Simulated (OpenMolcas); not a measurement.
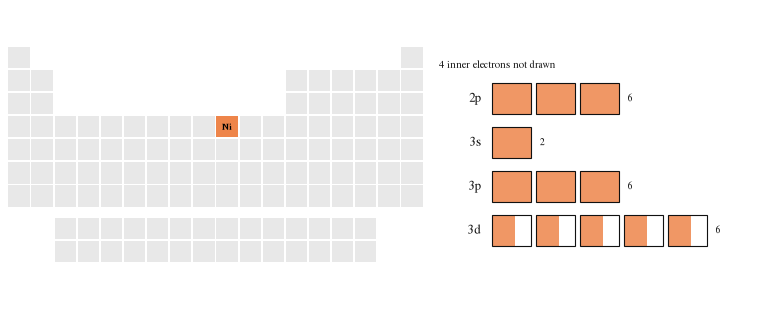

Figure 1. Left, the place of nickel in the periodic table; right, the outer shells of the leading configuration of the lowest level: a box for each of the 2l + 1 orbitals, shaded by the share of the shell that is filled, with the electron count at the right.

Run report: Ni⁴⁺, multiconfigurational calculation (part 1 of 2)

System: Ni⁴⁺, among 5 point charges of −2.5 e at 1.87 Å, square pyramid (C4v), whose field is part of the energies.
Method: state-averaged CASSCF, active space 6 electrons in the shell 3d, basis ANO-RCC-VTZP, DKH2 scalar Hamiltonian, spin-orbit coupling by RASSI with atomic mean-field integrals (OpenMolcas).

Log (extracts):
```
--- SEWARD ---
Basis set label: NI.ANO-RCC...6S5P3D2F1G.

      Electronic valence basis set:
      ------------------
      Associated Effective Charge  28.000000 au
      Associated Actual Charge     28.000000 au
      Nuclear Model: Point charge

      Shell  nPrim  nBasis  Cartesian Spherical Contaminant
         s      21       6        X
         p      15       5        X
         d      10       3                 X
         f       6       2                 X
         g       4       1                 X
                  Relativistic Douglas-Kroll-Hess integrals:
                    - DKH order of Hamiltonian: 2
                    - DKH order of Properties : 0
                  Atomic mean-field integrals
--- RASSCF ---
Wave function specifications:
      -----------------------------

      Number of closed shell electrons          18
      Number of electrons in active shells       6
      Max number of holes in RAS1 space          0
      Max nr of electrons in RAS3 space          0
      Number of inactive orbitals                9
      Number of active orbitals                  5
      Number of secondary orbitals              45
      Spin quantum number                      2.0
      State symmetry                             1
Orbital specifications:
      -----------------------

      Symmetry species                           1
                                                 a
      Frozen orbitals                            0
      Inactive orbitals                          9
      Active orbitals                            5
      RAS1 orbitals                              0
      RAS2 orbitals                              5
      RAS3 orbitals                              0
      Secondary orbitals                        45
      Deleted orbitals                           0
      Number of basis functions                 59
      Number of CSFs                             5
      Number of root(s) required                 5
      Iter CI   SX   CI       RASSCF       Energy    max ROT     max BLB   max BLB  Level Ln srch  Step   QN
          iter iter root      energy       change     param      element    value   shift minimum  type update
 Nr of preliminary CI iterations:   1
      Total energies have been shifted. Add                -1000.00 au
        1   1   11    0  -528.26852243    0.00E+00  -2.17E-01*  14  31 1  9.23E-01*  0.00   0.00    SX    NO
        2   1   15    0  -529.14063266   -8.72E-01* -4.86E-02    9  23 1  4.13E-01*  0.07   0.00    SX    NO
        3   1   13    0  -529.21918349   -7.86E-02* -3.21E-02    7  21 1 -1.43E-01*  0.00   0.00    SX    NO
        4   1   14    0  -529.23045169   -1.13E-02* -1.99E-02    9  23 1  9.42E-02*  0.00   0.00    SX    NO
        5   1   13    0  -529.23412355   -3.67E-03* -7.51E-03    7  21 1 -5.47E-02*  0.00   0.62    QN   YES
        6   1   11    0  -529.23632661   -2.20E-03* -4.33E-04    7  21 1 -2.05E-03*  0.00   1.04    QN   YES
        7   1    9    0  -529.23633068   -4.07E-06*  4.80E-04   12  16 1 -2.30E-04*  0.00   0.96    QN   YES
        8   1    9    0  -529.23633072   -3.61E-08*  2.07E-04   12  16 1  1.76E-04*  0.00   0.57    LS   YES
        9   1    7    0  -529.23633077   -4.83E-08* -8.66E-06    9  23 1  6.99E-05   0.00   1.00    QN   YES
       10   1    5    0  -529.23633077   -2.62E-09  -2.41E-06    9  12 1  5.72E-06   0.00   0.99    QN   YES
      Convergence after 10 iterations
       11   1    5    0  -529.23633077   -3.71E-11  -2.41E-06   12  40 1 -1.26E-06   0.00   0.99    QN   YES
      Natural orbitals and occupation numbers for root  1
      sym 1:   1.000000   1.000000   2.000000   1.000000   1.000000
      Natural orbitals and occupation numbers for root  2
      sym 1:   1.000000   1.000000   1.000000   2.000000   1.000000
      Natural orbitals and occupation numbers for root  3
      sym 1:   1.000000   2.000000   1.000000   1.000000   1.000000
::    RASSCF root number  1 Total energy:  -1529.24837788
::    RASSCF root number  2 Total energy:  -1529.24704495
::    RASSCF root number  3 Total energy:  -1529.24704495
::    RASSCF root number  4 Total energy:  -1529.22612516
::    RASSCF root number  5 Total energy:  -1529.21306091
--- RASSCF ---
Wave function specifications:
      -----------------------------

      Number of closed shell electrons          18
      Number of electrons in active shells       6
      Max number of holes in RAS1 space          0
      Max nr of electrons in RAS3 space          0
      Number of inactive orbitals                9
      Number of active orbitals                  5
      Number of secondary orbitals              45
      Spin quantum number                      1.0
      State symmetry                             1
Orbital specifications:
      -----------------------

      Symmetry species                           1
                                                 a
      Frozen orbitals                            0
      Inactive orbitals                          9
      Active orbitals                            5
      RAS1 orbitals                              0
      RAS2 orbitals                              5
      RAS3 orbitals                              0
      Secondary orbitals                        45
      Deleted orbitals                           0
      Number of basis functions                 59
      Number of CSFs                            45
      Number of root(s) required                45
      Iter CI   SX   CI       RASSCF       Energy    max ROT     max BLB   max BLB  Level Ln srch  Step   QN
          iter iter root      energy       change     param      element    value   shift minimum  type update
 Nr of preliminary CI iterations:   1
      Total energies have been shifted. Add                -1000.00 au
        1   1   13    0  -529.03291151    0.00E+00  -7.94E-03   14  31 1 -2.09E-02*  0.00   0.00    SX    NO
        2   1   12    0  -529.03347687   -5.65E-04* -2.70E-03    7  23 1 -1.58E-02*  0.00   0.00    SX    NO
        3   1   11    0  -529.03356039   -8.35E-05* -1.73E-03    7  23 1  7.67E-03*  0.00   0.00    SX    NO
        4   1   11    0  -529.03358976   -2.94E-05* -1.04E-03    7  23 1 -5.05E-03*  0.00   0.00    SX    NO
        5   1   11    0  -529.03360094   -1.12E-05* -3.96E-04    7  23 1  3.07E-03*  0.00   0.62    QN   YES
        6   1    6    0  -529.03360783   -6.89E-06* -5.57E-06   14  36 1  4.82E-06   0.00   1.00    QN   YES
        7   1    5    0  -529.03360783   -5.34E-11  -2.83E-06   12  16 1  1.88E-06   0.00   0.80    QN   YES
      Convergence after  7 iterations
        8   1    5    0  -529.03360783   -7.05E-12  -2.83E-06    9  22 1 -3.85E-07   0.00   0.80    QN   YES
      Natural orbitals and occupation numbers for root  1
      sym 1:   1.565934   1.722972   0.977314   1.242174   0.491606
      Natural orbitals and occupation numbers for root  2
      sym 1:   1.722972   1.565934   0.977314   1.242174   0.491606
      Natural orbitals and occupation numbers for root  3
      sym 1:   1.742730   1.007636   1.829713   1.007636   0.412284
::    RASSCF root number  1 Total energy:  -1529.11668671
::    RASSCF root number  2 Total energy:  -1529.11668671
::    RASSCF root number  3 Total energy:  -1529.11299330
::    RASSCF root number  4 Total energy:  -1529.11136993
::    RASSCF root number  5 Total energy:  -1529.11031503
::    RASSCF root number  6 Total energy:  -1529.11031503
::    RASSCF root number  7 Total energy:  -1529.10832083
::    RASSCF root number  8 Total energy:  -1529.10682504
::    RASSCF root number  9 Total energy:  -1529.10570958
::    RASSCF root number 10 Total energy:  -1529.10570958
::    RASSCF root number 11 Total energy:  -1529.10471920
::    RASSCF root number 12 Total energy:  -1529.09457434
::    RASSCF root number 13 Total energy:  -1529.09457434
::    RASSCF root number 14 Total energy:  -1529.09187040
::    RASSCF root number 15 Total energy:  -1529.08918765
::    RASSCF root number 16 Total energy:  -1529.08736262
::    RASSCF root number 17 Total energy:  -1529.08563482
::    RASSCF root number 18 Total energy:  -1529.08563482
::    RASSCF root number 19 Total energy:  -1529.08141481
::    RASSCF root number 20 Total energy:  -1529.08141481
::    RASSCF root number 21 Total energy:  -1529.07997866
::    RASSCF root number 22 Total energy:  -1529.07254383
::    RASSCF root number 23 Total energy:  -1529.07002550
::    RASSCF root number 24 Total energy:  -1529.06986888
::    RASSCF root number 25 Total energy:  -1529.06986888
::    RASSCF root number 26 Total energy:  -1529.06178761
::    RASSCF root number 27 Total energy:  -1529.06178761
::    RASSCF root number 28 Total energy:  -1529.06156096
::    RASSCF root number 29 Total energy:  -1529.06087059
::    RASSCF root number 30 Total energy:  -1529.05970564
--- RASSCF ---
Wave function specifications:
      -----------------------------

      Number of closed shell electrons          18
      Number of electrons in active shells       6
      Max number of holes in RAS1 space          0
      Max nr of electrons in RAS3 space          0
      Number of inactive orbitals                9
      Number of active orbitals                  5
      Number of secondary orbitals              45
      Spin quantum number                      0.0
      State symmetry                             1
Orbital specifications:
      -----------------------

      Symmetry species                           1
                                                 a
      Frozen orbitals                            0
      Inactive orbitals                          9
      Active orbitals                            5
      RAS1 orbitals                              0
      RAS2 orbitals                              5
      RAS3 orbitals                              0
      Secondary orbitals                        45
      Deleted orbitals                           0
      Number of basis functions                 59
      Number of CSFs                            50
      Number of root(s) required                50
      Iter CI   SX   CI       RASSCF       Energy    max ROT     max BLB   max BLB  Level Ln srch  Step   QN
          iter iter root      energy       change     param      element    value   shift minimum  type update
 Nr of preliminary CI iterations:   1
      Total energies have been shifted. Add                -1000.00 au
        1   1   13    0  -528.93259545    0.00E+00  -4.17E-03   10  27 1 -1.05E-02*  0.00   0.00    SX    NO
        2   1   11    0  -528.93273792   -1.42E-04* -1.37E-03    7  23 1 -7.93E-03*  0.00   0.00    SX    NO
        3   1   11    0  -528.93275868   -2.08E-05* -8.90E-04    7  23 1  3.88E-03*  0.00   0.00    SX    NO
        4   1   10    0  -528.93276613   -7.45E-06* -5.39E-04    7  23 1 -2.56E-03*  0.00   0.00    SX    NO
        5   1   10    0  -528.93276900   -2.87E-06* -2.07E-04    7  23 1  1.57E-03*  0.00   0.62    QN   YES
        6   1    5    0  -528.93277080   -1.80E-06* -2.39E-06   10  32 1  1.63E-06   0.00   1.00    QN   YES
        7   1    4    0  -528.93277080   -1.14E-11  -1.05E-06   12  16 1  7.39E-07   0.00   0.79    QN   YES
      Convergence after  7 iterations
        8   1    4    0  -528.93277080   -5.00E-12  -1.05E-06    6  17 1  1.84E-07   0.00   0.79    QN   YES
      Natural orbitals and occupation numbers for root  1
      sym 1:   1.800648   1.777248   0.233213   1.800648   0.388243
      Natural orbitals and occupation numbers for root  2
      sym 1:   1.973248   0.665909   1.351707   1.004568   1.004568
      Natural orbitals and occupation numbers for root  3
      sym 1:   1.743920   1.244747   1.005197   1.546220   0.459916
::    RASSCF root number  1 Total energy:  -1529.05209531
::    RASSCF root number  2 Total energy:  -1529.05203370
::    RASSCF root number  3 Total energy:  -1529.05177402
::    RASSCF root number  4 Total energy:  -1529.05177402
::    RASSCF root number  5 Total energy:  -1529.05161319
::    RASSCF root number  6 Total energy:  -1529.04576351
::    RASSCF root number  7 Total energy:  -1529.04275858
::    RASSCF root number  8 Total energy:  -1529.04275858
::    RASSCF root number  9 Total energy:  -1529.03855250
::    RASSCF root number 10 Total energy:  -1529.03824835
::    RASSCF root number 11 Total energy:  -1529.03694166
::    RASSCF root number 12 Total energy:  -1529.03671913
::    RASSCF root number 13 Total energy:  -1529.03671913
::    RASSCF root number 14 Total energy:  -1529.02429963
::    RASSCF root number 15 Total energy:  -1529.02323854
::    RASSCF root number 16 Total energy:  -1529.02323854
::    RASSCF root number 17 Total energy:  -1529.02155094
::    RASSCF root number 18 Total energy:  -1529.02147709
::    RASSCF root number 19 Total energy:  -1529.02118530
::    RASSCF root number 20 Total energy:  -1529.02113279
::    RASSCF root number 21 Total energy:  -1529.01950953
::    RASSCF root number 22 Total energy:  -1529.01950953
::    RASSCF root number 23 Total energy:  -1528.99714605
::    RASSCF root number 24 Total energy:  -1528.99542277
::    RASSCF root number 25 Total energy:  -1528.98245350
::    RASSCF root number 26 Total energy:  -1528.97444256
::    RASSCF root number 27 Total energy:  -1528.97444256
::    RASSCF root number 28 Total energy:  -1528.95613596
::    RASSCF root number 29 Total energy:  -1528.95479589
::    RASSCF root number 30 Total energy:  -1528.95479589
```

(Continued in part 2.) Outcome of the run: converged.

Cost: the OpenMolcas run behind this needed 30 s of wall time on one thread (processor not recorded). Command: `OMP_NUM_THREADS=1 MOLCAS_MEM=1689 MOLCAS_PROJECT=a pymolcas a.inp > a.log`.
